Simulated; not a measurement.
# Monte Carlo simulation of the spins in CaMn₂Bi₂

CaMn₂Bi₂ (space group P3̄m1, No. 164); a = 4.626 Å and c = 7.729 Å. Classical Heisenberg spins (512 of them), simulated by Monte Carlo with exchange couplings computed with PBEsol.

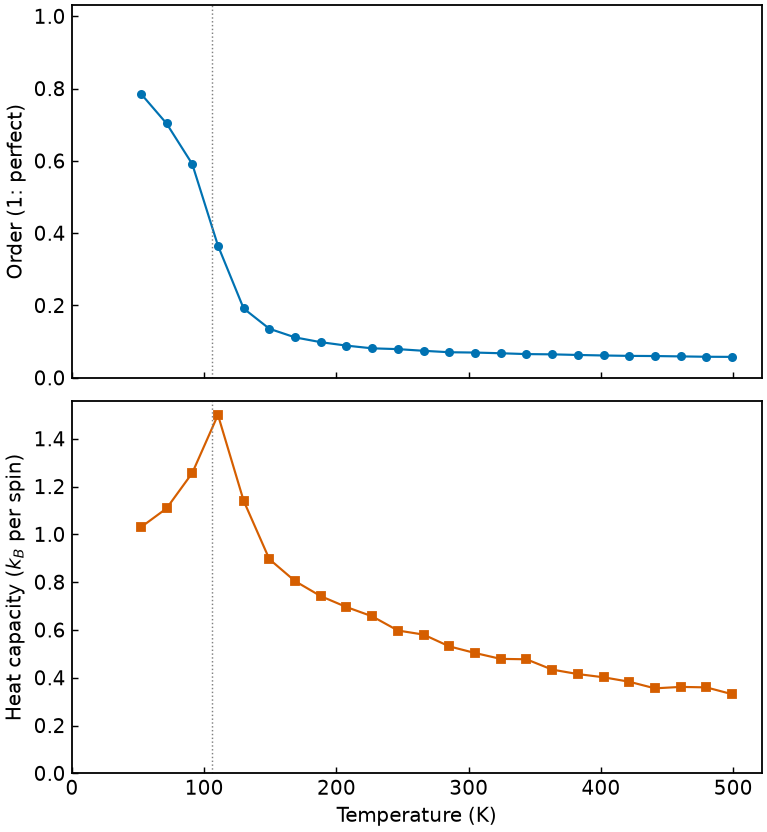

The heat capacity peaks near 106 K, where the antiferromagnetic order breaks down; the grid of temperatures makes this uncertain by some 19 K. Mean-field theory with the same couplings puts the transition at 436 K, about 310 % higher, because it leaves out the fluctuations of neighbouring spins. Couplings and temperature belong to the order that was computed; the real material may order differently. Above the peak a little order remains because the simulated piece of crystal is finite, and the scatter of the points is statistical. Towards low temperature the heat capacity tends to one k_B per spin, not to zero: the spins are classical vectors.

Cost of the run (SCF, exchange couplings and bands, from a saved state, PBEsol, spin-polarised, CaMn2Bi2, 5 atoms, k-mesh 10×10×6, cutoff 420 eV): 19 min of wall time on 4 threads of Arm Neoverse V2, shared host. The earlier runs whose files it reads are not counted.
